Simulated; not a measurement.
# Vibrations at H_i in TiAl2O5 (Cmcm)

Aim: the vibrational modes that H_i brings to TiAl2O5 (Cmcm) at charge +1. Model: a cell of 64 host atoms with 1 H put in, relaxed beforehand.

Calculated with an electronic-structure code; plane-wave PAW DFT, LDA; finite-displacement force constants among the atoms nearest to a defect, the others at rest.

## (1) Set-up

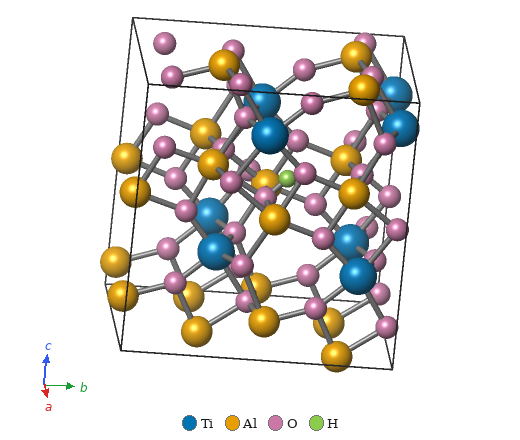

The cell as given, slightly off an axis (titanium blue, aluminium orange, oxygen pink, hydrogen green). Bonds to atoms that aren't drawn are left out. Some periodic images of atoms are drawn too.

The cell holds 65 atoms: 8 Ti, 16 Al, 40 O and 1 H. Its edges and angles: a = 7.148 Å, b = 9.270 Å, c = 9.542 Å, α = 90.0°, β = 90.0°, γ = 90.0°. It derives from TiAl2O5 (space group Cmcm). Nearest the centre at fractional (0.125, 0.336, 0.439): O20 at 0.89 Å, Al11 at 1.01 Å, H65 at 1.43 Å, O17 at 2.03 Å, O25 at 2.08 Å, O31 at 2.19 Å, O29 at 2.22 Å, Al10 at 2.39 Å. The cell carries charge +1.

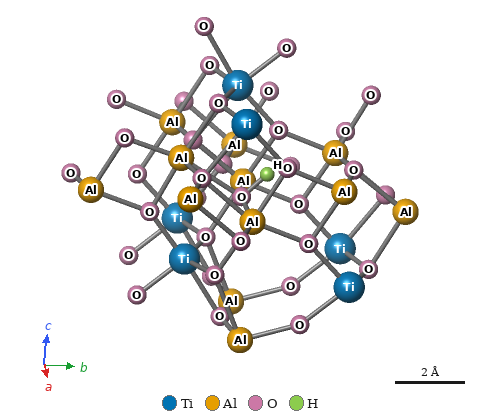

The atoms within 5 Å of the centre.

The cell's shortest repeat is 7.1 Å.

## (2) Vibrational modes, charge +1

Forces under small displacements give the force constants. A mode that lives on the defect needs only the atoms around it, at up to six displacements each.

The 6 atoms nearest to the defect's light atom are displaced in turn, the others stay at rest.

The input, phon.qp1/input.yaml:

```yaml
crystal:
  lattice:
    - [7.14781407, 0.0, 0.0]
    - [0.0, 9.27001454, 0.0]
    - [0.0, 0.0, 9.54202635]
  atoms:
    - { symbol: Ti, position: [-0.00157156656, 0.68652449452, 0.24758427736] }
    - { symbol: Ti, position: [0.24861068167, 0.1778291226, 0.24039616845] }
    - { symbol: Ti, position: [-0.00370787506, 0.31062282525, 0.74878931244] }
    - { symbol: Ti, position: [0.24861525516, 0.80691060517, 0.74840102105] }
    - { symbol: Al, position: [-0.00221992179, 0.63767096677, 0.94229048544] }
    - { symbol: Al, position: [0.24861594109, 0.13736607597, 0.93786259663] }
    - { symbol: Al, position: [-0.00121179077, 0.3591958013, 0.05318708236] }
    - { symbol: Al, position: [0.24861573871, 0.85408025411, 0.05116002306] }
    - { symbol: Al, position: [-0.0026843666, 0.64002245939, 0.55350378615] }
    - { symbol: Al, position: [0.24861347424, 0.13447951892, 0.56474355103] }
    - { symbol: Al, position: [-0.01288762799, 0.35898064314, 0.43898164855] }
    - { symbol: Al, position: [0.24861435849, 0.86026786253, 0.44162768189] }
    - { symbol: O, position: [-0.00109503858, 0.81022138956, 0.06440634389] }
    - { symbol: O, position: [0.24860982389, 0.30921817392, 0.06365120951] }
    - { symbol: O, position: [-0.00234307569, 0.18536966692, 0.93132678956] }
    - { symbol: O, position: [0.24861756646, 0.68371504769, 0.93043953548] }
    - { symbol: O, position: [3.056334e-05, 0.18693425579, 0.5640281928] }
    - { symbol: O, position: [0.24861513893, 0.68334877753, 0.56425976027] }
    - { symbol: O, position: [-0.00065246009, 0.8121478771, 0.43058674765] }
    - { symbol: O, position: [0.24860864806, 0.33774740792, 0.45368872372] }
    - { symbol: O, position: [0.00022162107, 0.5428012495, 0.11587629573] }
    - { symbol: O, position: [0.24860470316, 0.0400620494, 0.11403089969] }
    - { symbol: O, position: [-0.00359001089, 0.45282791663, 0.87973898247] }
    - { symbol: O, position: [0.24862200745, 0.95185016059, 0.87953118693] }
    - { symbol: O, position: [0.00346860616, 0.25884400991, 0.25573780658] }
    - { symbol: O, position: [0.24861402018, 0.76237078782, 0.24834868075] }
    - { symbol: O, position: [-0.00175657387, 0.73466774202, 0.74774564086] }
    - { symbol: O, position: [0.24861417644, 0.23473246041, 0.74852118615] }
    - { symbol: O, position: [-0.00676533418, 0.54392579404, 0.380193845] }
    - { symbol: O, position: [0.24861308897, 0.05280789445, 0.3851684134] }
    - { symbol: O, position: [0.0021497911, 0.45356364326, 0.61501325639] }
    - { symbol: O, position: [0.2486056082, 0.95014325674, 0.61632086279] }
    - { symbol: Ti, position: [0.49880341058, 0.68652840216, 0.24758958861] }
    - { symbol: Ti, position: [0.74861355441, 0.18312995664, 0.2483169275] }
    - { symbol: Ti, position: [0.50093251813, 0.31062936804, 0.74879639443] }
    - { symbol: Ti, position: [0.74861585459, 0.810114564, 0.74868807283] }
    - { symbol: Al, position: [0.49945145184, 0.63766934175, 0.9422990842] }
    - { symbol: Al, position: [0.74861384604, 0.1361546441, 0.94354548149] }
    - { symbol: Al, position: [0.49843639906, 0.3591890469, 0.05320243822] }
    - { symbol: Al, position: [0.74861571975, 0.85661155273, 0.05376667643] }
    - { symbol: Al, position: [0.49991481417, 0.6400252057, 0.55351320045] }
    - { symbol: Al, position: [0.74860990031, 0.13618452631, 0.55538105808] }
    - { symbol: Al, position: [0.51010556159, 0.35899022704, 0.43899359533] }
    - { symbol: Al, position: [0.74861674507, 0.85791163263, 0.44251735425] }
    - { symbol: O, position: [0.4983264419, 0.81022211853, 0.06440986171] }
    - { symbol: O, position: [0.74861843505, 0.30963831405, 0.06894896343] }
    - { symbol: O, position: [0.49957410005, 0.18537138852, 0.93133916097] }
    - { symbol: O, position: [0.74861344429, 0.68485462976, 0.93131358256] }
    - { symbol: O, position: [0.49719067427, 0.18693058903, 0.56402850638] }
    - { symbol: O, position: [0.74861677362, 0.68608979789, 0.56470690417] }
    - { symbol: O, position: [0.49788458047, 0.81215341127, 0.43058746779] }
    - { symbol: O, position: [0.74861299395, 0.30931063081, 0.43178717031] }
    - { symbol: O, position: [0.49701735751, 0.54280120007, 0.11588529045] }
    - { symbol: O, position: [0.74861593897, 0.04193917099, 0.11695434335] }
    - { symbol: O, position: [0.50079928387, 0.45282514464, 0.8797493871] }
    - { symbol: O, position: [0.74861130546, 0.95259512531, 0.88091830034] }
    - { symbol: O, position: [0.49375589711, 0.25884976905, 0.25572406596] }
    - { symbol: O, position: [0.7486158035, 0.76101531384, 0.24730664868] }
    - { symbol: O, position: [0.49898862846, 0.73466815975, 0.74773941984] }
    - { symbol: O, position: [0.74860956519, 0.23566617442, 0.74632661846] }
    - { symbol: O, position: [0.50398687026, 0.54393436198, 0.38020169371] }
    - { symbol: O, position: [0.74861975093, 0.04299796396, 0.38075953058] }
    - { symbol: O, position: [0.49511701923, 0.45356705869, 0.6150242212] }
    - { symbol: O, position: [0.74861824456, 0.95268635593, 0.61624236121] }
    - { symbol: H, position: [0.24856263362, 0.41155904445, 0.53111324225] }
  host:
    repeats: [2, 1, 1]
    atoms:
      - { symbol: Ti, position: [0.0, 0.68635935, 0.25] }
      - { symbol: Ti, position: [0.5, 0.18635935, 0.25] }
      # ... 30 more atoms of the perfect host
total_charge: 1
basis:
  ecutwfc: 420
  xc_grid: 2
hamiltonian:
  xc: lda
kpoints:
  mp_grid: { grid: [1, 1, 1] }
scf:
  occupations: { method: fermi_dirac, width: 0.01 }
  max_iter: 60
output: {}
checkpoint:
  read: "../qp1.relax_smeared.run"
  write: "../phon.qp1.run"
  compress: false
  write_wavefunctions: false
  write_every: 100000
phonons:
  supercell: [1, 1, 1]
  displaced_sites: [10, 19, 30, 42, 62, 64]
```

Command:

```bash
$ dft run input.yaml --threads 4 --pin off --max-ram 7536MiB --backend cpu --events-out ev --progress --plain --runs-dir out
```

Numbers of over 12 decimals in the logs are rounded to 6 here.

The program printed:

```text
[... repeated set-up lines and file paths are left out, and long positions are rounded to six places ...]
Engine: dft, x86_64-unknown-linux-gnu
Pseudopotentials: kind: paw
Pseudopotential: Ti, paw, valence charge 12, recommended cutoff 420 eV (normal), Ti.paw
Pseudopotential: Al, paw, valence charge 3, recommended cutoff 420 eV (normal), Al.paw
Pseudopotential: O, paw, valence charge 6, recommended cutoff 420 eV (normal), O.paw
Pseudopotential: H, paw, valence charge 1, recommended cutoff 420 eV (normal), H.paw
Functional definition: SPW92
  exchange = slater_x
  correlation = pw_c
Crystal: 65 atoms, lattice volume = 632.258 Å³
Basis set: ecut = 420 eV, 12331 PW (Γ), exchange–correlation on 96×128×128 points (8 copies of the dense FFT grid, shifted against one another)
Bands: 257, of which v1, the nominal top of the filled ones, is band 192 counted from 1 (191 counted from 0)
Symmetry: 1 space group operations
k-points: 1
Non-local potential: Ti, projectors of the file, l = 0: 3, l = 1: 2, l = 2: 3, l = 3: 1
Non-local potential: Al, projectors of the file, l = 0: 2, l = 1: 2, l = 2: 1
Non-local potential: O, projectors of the file, l = 0: 2, l = 1: 2, l = 2: 1
Non-local potential: H, projectors of the file, l = 0: 2, l = 1: 1
PAW form: soft (Blöchl's): semilocal exchange-correlation on the pseudo side does not see the compensation charge
PAW frozen core: Ti, regenerated for the run's functional, and the local potential with it (the file was generated under x = pbe(κ = 0.804, μ = 0.219515), c = pbe(β = 0.066725))
PAW frozen core: Al, regenerated for the run's functional, and the local potential with it (the file was generated under x = pbe(κ = 0.804, μ = 0.219515), c = pbe(β = 0.066725))
PAW frozen core: O, regenerated for the run's functional, and the local potential with it (the file was generated under x = pbe(κ = 0.804, μ = 0.219515), c = pbe(β = 0.066725))
PAW one-centre angular grid: Ti, 590 points (default); XC on 64 Gauss nodes
PAW one-centre angular grid: Al, 110 points (default); XC on 64 Gauss nodes
PAW one-centre angular grid: O, 110 points (default); XC on 64 Gauss nodes
PAW one-centre angular grid: H, 110 points (default); XC on 64 Gauss nodes
Initial density: read from a saved state, or passed on in memory by an earlier SCF of this step, an earlier step, the calling program or the single point that the run made first
Stability of the state it starts from, as read at its close in the unpolarized treatment: not read negative (Ritz values of 1 − χ₀K, real part plus size of imaginary part, from 1.2 to 1.7, by its mixing steps under no symmetry)
Initial wavefunctions: those read from a saved state, or passed on in memory by an earlier step or the calling program
Functional: x = slater, c = lda
iter 1 solved again at ethr=7.63e-12 eV; its pass at ethr=3.10e-3 eV (dr2=2.93e-8 eV) is discarded
SCF iter   1: F=—  HF=-50143.990733 eV  |F-HF|=—  |Δ(HF+E_count)|=         —  Δρ=1.83e-6  dr2=2.92e-8  ethr=7.63e-12  ⟨swp⟩=2.0  Hψ=722  notcnv=0
preconditioner: auto → Resta (q_TF=auto, 2.511 Å⁻¹)  ε∞=5.1  [insulator: Δε(μ)=3.048 eV  Ē_g=13.056 eV  σ=0.010 eV  W_gap=1.00  n_scr=160 (ndim 8)  ℏωp=26.4 eV  f_vac=0.048  D(μ)=0.00/eV (n_scr^D=0)  ε∞_Penn≈5.1]
SCF iter   2: F=—  HF=-50143.990733 eV  |F-HF|=—  |Δ(HF+E_count)|=   2.38e-9  Δρ=9.80e-7  dr2=1.13e-8  ethr=7.59e-12  ⟨swp⟩=2.0  Hψ=354  notcnv=0
SCF iter   3: F=—  HF=-50143.990733 eV  |F-HF|=—  |Δ(HF+E_count)|=  2.47e-10  Δρ=6.98e-7  dr2=5.04e-9  ethr=2.95e-12  ⟨swp⟩=3.0  Hψ=418  notcnv=0
SCF iter   4: F=—  HF=-50143.990733 eV  |F-HF|=—  |Δ(HF+E_count)|=  2.47e-10  Δρ=4.04e-7  dr2=1.07e-9  ethr=1.31e-12  ⟨swp⟩=2.0  Hψ=412  notcnv=0
SCF iter   5: F=-50143.990733 eV  HF=-50143.990733 eV  |F-HF|=7.28e-12  |Δ(HF+E_count)|=  2.04e-10  Δρ=1.07e-7  dr2=5.05e-11  ethr=1.00e-12  ⟨swp⟩=3.0  Hψ=860  notcnv=0
SCF 1 converged in 5 iterations: F = -50143.990733 eV  dr2 = 5.05e-11
[...]
SCF 7 converged in 5 iterations: F = -50143.990666 eV  dr2 = 2.56e-12
[...]
SCF 8 converged in 9 iterations: F = -50143.990724 eV  dr2 = 2.75e-12
[...]
SCF 9 converged in 5 iterations: F = -50143.990722 eV  dr2 = 2.18e-12
[...]
SCF 10 converged in 9 iterations: F = -50143.990676 eV  dr2 = 4.74e-12
[...]
SCF 11 converged in 5 iterations: F = -50143.990681 eV  dr2 = 2.85e-12
[...]
SCF 12 converged in 10 iterations: F = -50143.990672 eV  dr2 = 2.86e-12
[...]
SCF 13 converged in 5 iterations: F = -50143.990674 eV  dr2 = 3.53e-12
[...]
SCF 14 converged in 10 iterations: F = -50143.990664 eV  dr2 = 2.30e-12
[...]
SCF 33 converged in 5 iterations: F = -50143.990636 eV  dr2 = 4.14e-12
[...]
SCF 34 converged in 11 iterations: F = -50143.990652 eV  dr2 = 3.37e-12
[...]
SCF 35 converged in 5 iterations: F = -50143.990684 eV  dr2 = 3.56e-12
[...]
SCF 36 converged in 10 iterations: F = -50143.990699 eV  dr2 = 5.33e-12
[...]
SCF 37 converged in 5 iterations: F = -50143.990675 eV  dr2 = 3.56e-12
SCF converged after 5 iterations
Free energy (F): -50143.990733 eV
Harris-Foulkes:  -50143.990733 eV  (|F-HF|=7.28e-12)
Internal energy: -50143.990733 eV  (E = F + TS)
E sigma→0 (E₀):  -50143.990733 eV
Fermi energy:    8.504240 eV
--- Per-component energies (eV) ---
  E_band       = -1809.476936
  E_kinetic    = 9705.285044
  E_local      = -24383.503959  (includes V_loc(G=0)·N_el)
  E_nonlocal   = 2208.556585
  E_hartree    = 9405.691738
  E_xc         = -4360.099081
  E_vxc        = -5246.636065  (∫ρ·V_xc dr)
  E_paw        = -20973.010924  (= ΣΔE_a)
  E_vpaw       = -2904.663371  (= ΣTr[D̂ρ^β])
  E_aug_tail   = 0.101254  (compensation charges beyond the density's cutoff)
  E_ewald      = -21754.387316
  E_core_change = 7.375927  (= ΣΔE_core)
  E_smearing   = -0.000000  (= −TS)
  E_closure    = -0.000000  (closes the sum)
  E_deformation_potential = 17.575296  (in the stress; not in F)
  Σ components = -50143.990733   (vs F -50143.990733, Δ=0.00e0)
--- Forces (eV/Å), atoms counted from 1 ---
  atom   1  Ti    -0.00062859     0.00068080    -0.00131321
  atom   2  Ti    -0.00003706     0.00191832     0.00319665
  [... 7 atoms left out ...]
  atom  10  Al    -0.00019726    -0.00763305     0.00702947
  atom  11  Al     0.00344882    -0.00629200     0.00479206
  [... 5 atoms left out ...]
  atom  17  O     -0.00208462    -0.00059691    -0.00185711
  [... 2 atoms left out ...]
  atom  20  O      0.00092842     0.00530856    -0.00426246
  [... 4 atoms left out ...]
  atom  25  O     -0.00547932     0.00052501    -0.00250628
  [... 3 atoms left out ...]
  atom  29  O     -0.00179641     0.00638391     0.00428484
  [... 1 atom left out ...]
  atom  31  O      0.00094356    -0.00004115     0.00041398
  [... 20 atoms left out ...]
  atom  52  O     -0.00144669     0.00068985     0.00253036
  [... 12 atoms left out ...]
  atom  65  H      0.00045631    -0.00112276    -0.00060495
  max |Σ_I F_I| component: 1.82e-6 eV/Å
--- Band table (eV) ---
  k-point 0: bands = ["-48.6254", "-48.5985", "-48.5760", "-48.5707", [... 249 left out ...] "17.7165", "17.7469", "17.7724", "17.9423"]
--- Phonons: 36 displaced members + reference (amplitude 0.0025 Å, Σ member SCF iterations 274) ---
  symmetry images taken by strict's conditions (phonons.symmetry_images: auto; settled by no image being taken that strict refuses)
  force constants formed among 6 of 65 sites (Al 10, O 19, O 30, Al 42, O 62, H 64); the other 59 at rest. The modes move the named sites alone.
  the frequencies, the zero-point energy and the sums are of the block with the acoustic sum rule laid on its rows. Row sums over every site: 2.4e-4 eV/Å² at the most
  transpose residual: 2.6e-4 eV/Å²
  largest component of a force at the reference: 6.8e-3 eV/Å on a named site, 8.2e-3 eV/Å on a site at rest
  frequencies among the named sites at Γ of the cell (cm⁻¹): 237.20 259.46 305.84 326.59 346.30 390.83 402.40 440.08 457.79 514.37 546.71 598.16 663.69 719.90 725.54 791.34 1002.27 3154.37
  unstable modes among the named sites: 0
  frequencies as built, with no sum rule (cm⁻¹): 237.20 259.46 305.84 326.59 346.30 390.83 402.40 440.08 457.79 514.37 546.71 598.16 663.69 719.91 725.54 791.35 1002.28 3154.38
  zero-point energy: 0.736641 eV/cell   skipped modes (ω ≤ 0): 0
  not written: the harmonic force-constant file, the file of eigenvectors (these modes' are written with the force constants), the density of states and the dispersion, which are of every site
```

The job ended after 72 s (4 threads of Intel Xeon Platinum 8488C (Sapphire Rapids), shared host; peak memory 0.88 GiB).

Frequencies (cm⁻¹): 237, 259, 306, 327, 346, 391, 402, 440, 458, 514, 547, 598, 664, 720, 726, 791, 1002, 3154.

The highest modes, neighbours within 0.3 cm⁻¹ together, with the atoms that hold the largest share of the mass-weighted motion:

| mode (cm⁻¹) | modes | mostly on | share |
| --- | --- | --- | --- |
| 3154 | 1 | H65 | 0.94 |
| 1002 | 1 | H65 | 0.89 |
| 791 | 1 | H65 and 3 O | 0.96 |
| 726 | 1 | 2 O atoms | 0.96 |
| 720 | 1 | H65 and 3 O | 0.99 |
| 664 | 1 | O20 | 0.75 |
| 598 | 1 | 2 Al atoms | 0.90 |
| 547 | 1 | 3 O atoms | 0.88 |
| 514 | 1 | 3 O atoms | 0.84 |
| 458 | 1 | 2 Al atoms | 0.91 |
| 440 | 1 | 2 Al atoms | 0.92 |
| 402 | 1 | O20 and 2 Al | 0.93 |

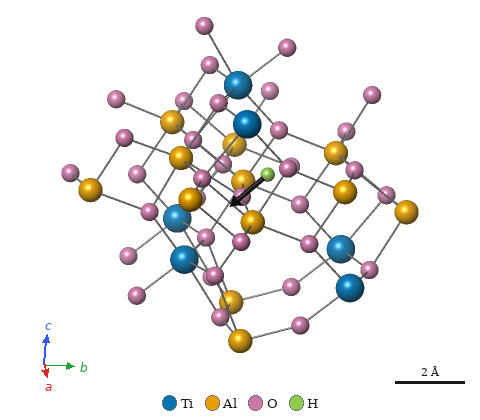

Displacements in the mode at 3154 cm⁻¹; arrows are exaggerated.

The same force constants with one atom's mass changed (harmonic; one of equivalent atoms and modes; a selection: the three modes with most weight on each atom were tried, and rows pass where the shift fits the atom's share). 0.113 u is the muon, whose zero-point motion makes the harmonic value poor.

| atom | mass (u) | new mass (u) | mode (cm⁻¹) | with the new mass (cm⁻¹) | old over new |
| --- | --- | --- | --- | --- | --- |
| H65 | 1.008 | 0.113 | 3154 | 9175 | 0.344 |
| H65 | 1.008 | 2.014 | 3154 | 2293 | 1.376 |
| H65 | 1.008 | 2.014 | 1002 | 774 | 1.294 |
| H65 | 1.008 | 3.016 | 3154 | 1924 | 1.640 |
| O20 | 15.999 | 17.999 | 664 | 636 | 1.044 |
| O31 | 15.999 | 17.999 | 547 | 538 | 1.016 |
| O20 | 15.999 | 17.999 | 402 | 394 | 1.022 |
| O20 | 15.999 | 17.999 | 306 | 293 | 1.045 |
| O31 | 15.999 | 17.999 | 237 | 230 | 1.032 |

## (3) Results

```yaml
atoms_displaced: 6
highest_modes: 3154, 1002, 791, 726 cm⁻¹
highest_mode_lies_on: H65, share 0.94
```

**Reading.** The highest mode among the displaced atoms lies at 3154 cm⁻¹, with a share of 0.94 on H65. More than 3 % above the host's highest zone-centre mode (953 cm⁻¹, from a linear-response run of the host's unit cell, which may be at another functional or a lower cutoff, so it is good to some per cent) lie 3154 cm⁻¹ (H65), 1002 cm⁻¹ (H65). A mode above the host's spectrum can't spread into the crystal, and holding atoms can only lower the highest mode, so that one is local unless the host has higher modes off the zone centre. In the relaxed cell the nearest neighbours of H65 are O20 at 1.01 Å, O31 at 1.97 Å and O63 at 1.97 Å. Deuterium moves the 3154 cm⁻¹ mode to 2293 cm⁻¹, a ratio of 1.376 against √2 = 1.414 for a hydrogen on a fixed wall. These values are harmonic: anharmonicity lowers a free stretch of hydrogen by some per cent, and for hydrogen in a short hydrogen bond or a bridge it is much larger. Limits: harmonic modes at zero temperature, the far atoms held, one cell of 65 atoms sampled at the zone centre, and LDA's own bond lengths, which move frequencies by a few per cent.

[Logs are printed without paths, hosts, clocks, repeated set-up lines and the standing remarks that a program may print on its own settings, such as how far it seeks lower states.]

[Hosts, paths, dates, database ids (printed as entryN), source tags and the programs' standing remarks are cut or masked in the printed files.]

[For some hosts the program warned that the k-mesh of the response run may be too coarse for force constants and the static dielectric constant; such warnings are not shown here.]
